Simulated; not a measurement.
Single-point calculation of CrWB

- system: CrWB (6 atoms in the cell)
- method: DFT PBE, scalar-relativistic, plane waves, PAW, no spin polarisation

The structure derives from a Materials Project entry. Figures and captions count atoms from 1; the log counts them from 0 in places.

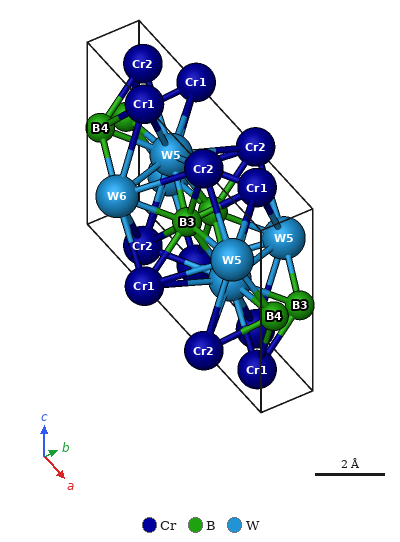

*The input geometry (ball-and-stick view of the cell 2 times as large as that of the calculation, set on its symmetry axes, seen slightly off an axis; atoms are numbered from 1 in the order of the input). An atom can appear more than once, as a periodic image.*

Input
```yaml
crystal:
  lattice:
    - [2.292135, 3.7922490228, 0.0]
    - [2.292135, -3.7922490228, 0.0]
    - [-2.292135, 0.0, -3.8446682627]
  atoms:
    - { symbol: Cr, position: [0.328934, 0.671066, 0.0] }
    - { symbol: Cr, position: [0.671066, 0.328934, 0.0] }
    - { symbol: B, position: [0.75, 0.25, 0.5] }
    - { symbol: B, position: [0.25, 0.75, 0.5] }
    - { symbol: W, position: [0.8343005, 0.8343005, 0.668601] }
    - { symbol: W, position: [0.1722918941, 0.1591071059, 0.331399] }
basis:
  ecutwfc: 420
  fft_grid_basis: typed
kpoints:
  mp_grid: { grid: [10, 10, 10] }
hamiltonian:
  xc: pbe
  pseudopotentials: { kind: paw }
scf:
  occupations: { method: gaussian, width: 0.05 }
output:
  forces: true
  stress: true
  eigenvalues: true
  bader: true
  write_density: true
  volumetric_format: npy
```

Hardware: 2 threads of Arm Neoverse N1, 98 GiB of memory available, shared host.

Run as:
```bash
dft run input.yaml --threads 2 --pin off --max-ram 4096MiB --backend cpu --events-out ev --progress --plain --runs-dir out
```

Output
```
Engine: dft, aarch64-unknown-linux-gnu
Pseudopotentials: kind: paw
Pseudopotential: Cr, paw, valence charge 14, recommended cutoff 420 eV (normal), Cr.paw
Pseudopotential: B, paw, valence charge 3, recommended cutoff 420 eV (normal), B.paw
Pseudopotential: W, paw, valence charge 14, recommended cutoff 420 eV (normal), W.paw
Functional definition: PBE
  parameter kappa = 0.804
  parameter beta = 0.06672455060314922
  exchange = pbe_x(kappa = kappa, mu = beta*pi^2/3)
  correlation = pbe_c(beta = beta)
Crystal: 6 atoms, lattice volume = 66.838 Å³
Basis set: ecut = 420 eV, 1319 PW (Γ), exchange–correlation on 60×60×60 points (8 copies of the dense FFT grid, shifted against one another)
Bands: 38, of which v1, the nominal top of the filled ones, is band 31 counted from 1 (30 counted from 0)
Symmetry: 2 space group operations
Space group: Cm (ITA 8), of the structure as read, at distance tolerance 4.1e-5 Å
k-points: 282 of 1000 (time reversal used)
Non-local potential: Cr, projectors of the file, l = 0: 3, l = 1: 2, l = 2: 3, l = 3: 1
Non-local potential: B, projectors of the file, l = 0: 2, l = 1: 2, l = 2: 1
Non-local potential: W, projectors of the file, l = 0: 3, l = 1: 2, l = 2: 2, l = 3: 1
PAW form: soft (Blöchl's): semilocal exchange-correlation on the pseudo side does not see the compensation charge
PAW one-centre angular grid: Cr, 590 points (default); XC on 64 Gauss nodes
PAW one-centre angular grid: B, 110 points (default); XC on 64 Gauss nodes
PAW one-centre angular grid: W, 590 points (default); XC on 64 Gauss nodes
Initial density: superposition of atomic densities (neutral atoms: chi_scale 0, normalization atom), corrected by the library's trained network
Initial wavefunctions: pseudopotential atomic-orbital guess
Functional: x = pbe(κ = 0.804, μ = 0.2195149727645171), c = pbe(β = 0.06672455060314922)
SCF iter   1: F=—  HF=-27838.385600 eV  |F-HF|=—  |Δ(HF+E_count)|=         —  Δρ=5.45e-3  dr2=1.82e-2  ethr=1.77e-3  ⟨swp⟩=6.0  Hψ=43213  notcnv=0  defer=3
preconditioner: auto → Kerker (q_TF=auto, 2.694 Å⁻¹)  [metal: Δε(μ)=0.005 eV  Ē_g=5.090 eV  σ=0.050 eV  W_gap=0.06  n_scr=16 (ndim 8)  ℏωp=24.9 eV  f_vac=0.000  D(μ)=5.47/eV (n_scr^D=70)]
SCF iter   2: F=—  HF=-27838.383671 eV  |F-HF|=—  |Δ(HF+E_count)|=   1.93e-3  Δρ=2.88e-3  dr2=4.56e-3  ethr=2.94e-5  ⟨swp⟩=1.0  Hψ=12972  notcnv=0  defer=4
SCF iter   3: F=—  HF=-27838.383376 eV  |F-HF|=—  |Δ(HF+E_count)|=   2.95e-4  Δρ=5.28e-4  dr2=1.75e-4  ethr=7.35e-6  ⟨swp⟩=2.0  Hψ=13913  notcnv=0  defer=4
SCF iter   4: F=—  HF=-27838.383372 eV  |F-HF|=—  |Δ(HF+E_count)|=   4.08e-6  Δρ=1.19e-4  dr2=6.55e-6  ethr=2.82e-7  ⟨swp⟩=2.0  Hψ=11696  notcnv=0  defer=4
SCF iter   5: F=—  HF=-27838.383344 eV  |F-HF|=—  |Δ(HF+E_count)|=   2.73e-5  Δρ=4.44e-5  dr2=1.61e-6  ethr=1.06e-8  ⟨swp⟩=2.0  Hψ=15338  notcnv=0  defer=4
SCF iter   6: F=-27838.383344 eV  HF=-27838.383344 eV  |F-HF|=1.40e-8  |Δ(HF+E_count)|=   1.74e-7  Δρ=9.19e-6  dr2=3.35e-8  ethr=1.61e-10  ⟨swp⟩=7.5  Hψ=42981  notcnv=0
SCF 1 converged in 6 iterations: F = -27838.383344 eV  dr2 = 3.35e-8
  greatest PAW one-centre occupation: 1.000 electrons in one spin orbital (limit 2), on the Cr atom at site 0 (counted from 0), in its partial waves of l = 0
```

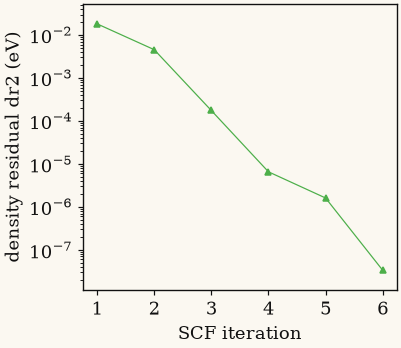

*Convergence of the self-consistent field: density residual dr2 against the SCF iteration.*

The residual falls at every step.

```
SCF converged after 6 iterations
Free energy (F): -27838.383344 eV
Harris-Foulkes:  -27838.383344 eV  (|F-HF|=1.40e-8)
Internal energy: -27838.376592 eV  (E = F + TS)
E sigma→0 (E₀):  -27838.379968 eV
Entropy (-TS):   -0.006752 eV (-1.125 meV/atom)
Fermi energy:    19.618035 eV
--- Per-component energies (eV) ---
  E_band       = -451.149515
  E_kinetic    = 1685.663978
  E_local      = -3945.306139  (includes V_loc(G=0)·N_el)
  E_nonlocal   = 178.112894
  E_hartree    = 1637.811939
  E_xc         = -880.370458
  E_vxc        = -914.056366  (∫ρ·V_xc dr)
  E_paw        = -19670.423072  (= ΣΔE_a)
  E_vpaw       = -731.193484  (= ΣTr[D̂ρ^β])
  E_aug_tail   = 0.000568  (compensation charges beyond the density's cutoff)
  E_ewald      = -6843.866302
  E_smearing   = -0.006752  (= −TS)
  E_closure    = 0.000000  (closes the sum)
  Σ components = -27838.383344   (vs F -27838.383344, Δ=0.00e0)
--- Forces (eV/Å), atoms counted from 1 ---
  atom   1  Cr    -0.00000000    -0.14516132    -0.02056787
  atom   2  Cr     0.00000000     0.40850126     0.02864604
  atom   3  B      0.27200957     0.36819508    -0.01851832
  atom   4  B     -0.27200957     0.36819508    -0.01851832
  atom   5  W      0.00000000     0.09742402     0.19552296
  atom   6  W     -0.00000000    -1.09715540    -0.16656431
  max |Σ_I F_I| component: 1.28e-6 eV/Å
--- Stress (GPa, compression-positive) ---
       -0.730768       0.000000      -0.000000
        0.000000      -0.276259      -0.953908
       -0.000000      -0.953908       0.006687
  P = ⅓ Tr σ = -0.3334 GPa (-3.334 kbar)
--- Band table (eV; the first three rows and the last of 282) ---
  k-point 0: bands = ["-54.1578", "-53.9890", "-52.1957", "-52.1199", "-23.6620", "-23.6283", "-23.5603", "-23.5527", "-23.3743", "-23.3168", "-18.8502", "-18.8239", "-18.6160", "-18.3766", "-17.9839", "-17.8258", "7.9200", "12.3432", "14.5279", "15.2511", "15.3921", "15.4325", "16.1869", "16.5885", "16.6340", "16.9743", "17.1035", "17.5880", "18.6354", "18.9542", "19.6513", "19.9717", "20.0642", "20.3994", "20.6166", "21.8843", "22.0636", "23.4144"]
  k-point 1: bands = ["-54.1538", "-53.9930", "-52.1958", "-52.1199", "-23.6621", "-23.6285", "-23.5601", "-23.5523", "-23.3745", "-23.3166", "-18.8347", "-18.8330", "-18.6106", "-18.3827", "-17.9734", "-17.8432", "8.0119", "12.3693", "14.3930", "15.0473", "15.3377", "15.5700", "16.1887", "16.5281", "16.6602", "17.0232", "17.0814", "17.5228", "18.6854", "18.9738", "19.6761", "19.7535", "19.9289", "20.7407", "20.7914", "21.9381", "21.9539", "23.1982"]
  k-point 2: bands = ["-54.1422", "-54.0047", "-52.1959", "-52.1199", "-23.6622", "-23.6289", "-23.5594", "-23.5515", "-23.3749", "-23.3162", "-18.8561", "-18.7921", "-18.5949", "-18.4000", "-17.9469", "-17.8908", "8.2695", "12.4407", "14.0136", "14.7377", "15.1307", "15.7674", "16.1991", "16.3683", "16.8431", "17.0335", "17.1521", "17.3211", "18.8045", "19.0791", "19.4862", "19.6617", "19.7393", "21.1546", "21.2557", "21.6398", "22.0939", "22.8223"]
  k-point 281: bands = ["-54.0872", "-54.0597", "-52.1733", "-52.1434", "-23.6886", "-23.6151", "-23.5744", "-23.5103", "-23.3657", "-23.3510", "-18.9093", "-18.6510", "-18.5384", "-18.4586", "-18.0346", "-17.8842", "10.8183", "12.4889", "13.1954", "13.4599", "14.6697", "14.8863", "16.0840", "16.1028", "17.1346", "17.1934", "18.1248", "18.2978", "18.3825", "18.4426", "18.9608", "19.6263", "19.6782", "19.8010", "20.6607", "21.2149", "21.4950", "22.0154"]
--- Bader charges: 6 sites ---
  site symbol  charge [e]  shift [e]
     0     Cr      0.6096     0.0007
     1     Cr      0.6103     0.0005
     2      B     -1.0018     0.0004
     3      B     -1.0017     0.0004
     4      W      0.3918     0.0009
     5      W      0.3918     0.0011
  estimated error of the sums over rays = 8.8e-4 e
```

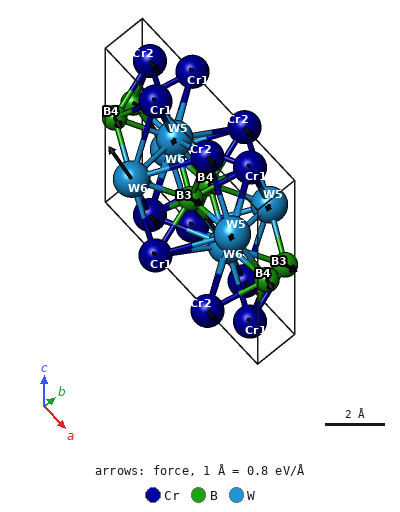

*Forces on the atoms as black arrows (ball-and-stick view of the cell 2 times as large as that of the calculation, set on its symmetry axes, seen slightly off an axis; atoms are numbered from 1 in the order of the input).*

The largest act on W6 (1.11 eV/Å); B3, B4 (0.46 eV/Å); Cr2 (0.41 eV/Å). The geometry is not a stationary point of this energy.

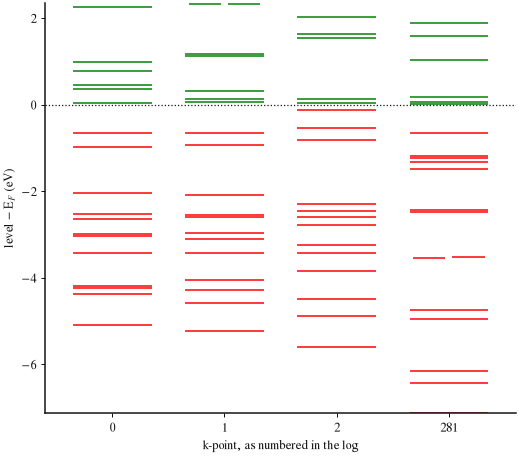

*Kohn–Sham levels near the Fermi level (dotted) at the few k-points that the log prints; levels within 0.02 eV of each other stand side by side.*

The system is metallic on the full mesh.

Summary

```tsv
quantity	value
outcome	converged
space group (tolerance 0.01 Å)	Cm (8)
electrons treated	62
free energy	−27838.3833 eV
Fermi energy	19.618 eV
gap on the k-point mesh	none (metallic)
pressure	−0.33 GPa
largest force (length of the vector)	1.110 eV/Å
wall time	1.8 min (CPU time 3.6 min)
peak memory	0.73 GiB
```

Notes

The run has no spin polarisation, so a magnetic state may lie lower. Spin–orbit coupling is left out, which matters for W.
